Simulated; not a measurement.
# Single-point calculation, with input and output: CBrF2 (charge +1)

CBrF2, charge +1, SMILES F[C+](F)Br, computed with RKS B3LYP-D4/def2-TZVPP.

The geometry is a minimum found at another level. The geometry comes from this level: PBE0-D4/def2-TZVP.

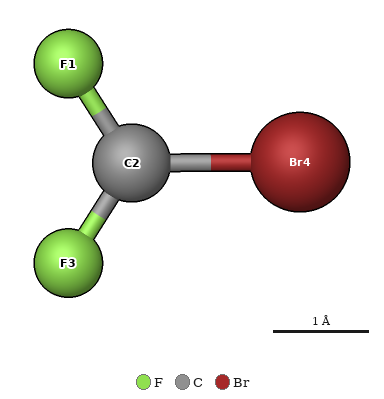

Figure 1. The structure as given in the input (ball-and-stick view, seen on its broad side; atoms are numbered from 1 in the order of the input).

Input file:
```yaml
crystal:
  periodic: [false, false, false]
  atoms:
    - {symbol: F, position_ang: [-1.250437, -0.390284, -0.022966]}
    - {symbol: C, position_ang: [-0.040459, -0.092240, 0.044388]}
    - {symbol: F, position_ang: [0.678897, -0.912727, 0.649978]}
    - {symbol: Br, position_ang: [0.611998, 1.395251, -0.671390]}
basis:
  gaussian: {orbitals: def2-TZVPP}
total_charge: 1
hamiltonian: {xc: {name: B3LYP}, dispersion: d4}
```

Hardware: 2 threads of Arm Neoverse V2, 108 GiB of memory available, shared host.

Command:
```bash
dft run in.yaml --threads 2 --pin off --events-out ev --progress --plain --max-ram 4352MiB
```

What the program printed:
```
Functional definition: B3LYP
  name "B3LYP"
  cite "Stephens, Devlin, Chabalowski & Frisch, J. Phys. Chem. 98, 11623 (1994) doi:10.1021/j100096a001"
  cite "Becke, Phys. Rev. A 38, 3098 (1988) doi:10.1103/PhysRevA.38.3098"
  cite "Lee, Yang & Parr, Phys. Rev. B 37, 785 (1988) doi:10.1103/PhysRevB.37.785"
  cite "Vosko, Wilk & Nusair, Can. J. Phys. 58, 1200 (1980) doi:10.1139/p80-159"
  parameter a0 = 0.2
  parameter ax = 0.72
  parameter ac = 0.81
  exchange = (1 - a0 - ax)*slater_x + ax*b88_x + a0*exact_x
  correlation = (1 - ac)*vwn_rpa_c + ac*lyp_c
905 factors; their error is unknown
mean field evaluation 1: about -76500.6384 eV, gradient 7.6e1 eV
mean field evaluation 2: about -76481.2946 eV, gradient 1.3e2 eV
mean field evaluation 4: about -76509.5205 eV, gradient 1.2e1 eV
mean field evaluation 8: about -76510.2004 eV, gradient 4.1e-1 eV
mean field -76510.20056657 eV, -2811.6980103449 hartree, gradient 6.2e-5 eV, S^2 0.000000; 0 other end points of the search recorded, 0 dependent functions left out
reference -76510.20074492 eV, -2811.6980168992 hartree; 29, 29 occupied and 112, 112 virtual orbitals, 905 factors
Total energy: -76510.30329742 eV, -2811.7017856339 hartree
```

Results in brief:

| quantity | value |
| --- | --- |
| outcome | converged |
| total energy | −76510.3033 eV |
| mean-field energy | −76510.2007 eV |
| dispersion energy | −0.1026 eV |
| SCF solution under orbital rotations | stable |
| wall time | 2 s (CPU time 3.8 s) |
| peak memory | 0.28 GiB |
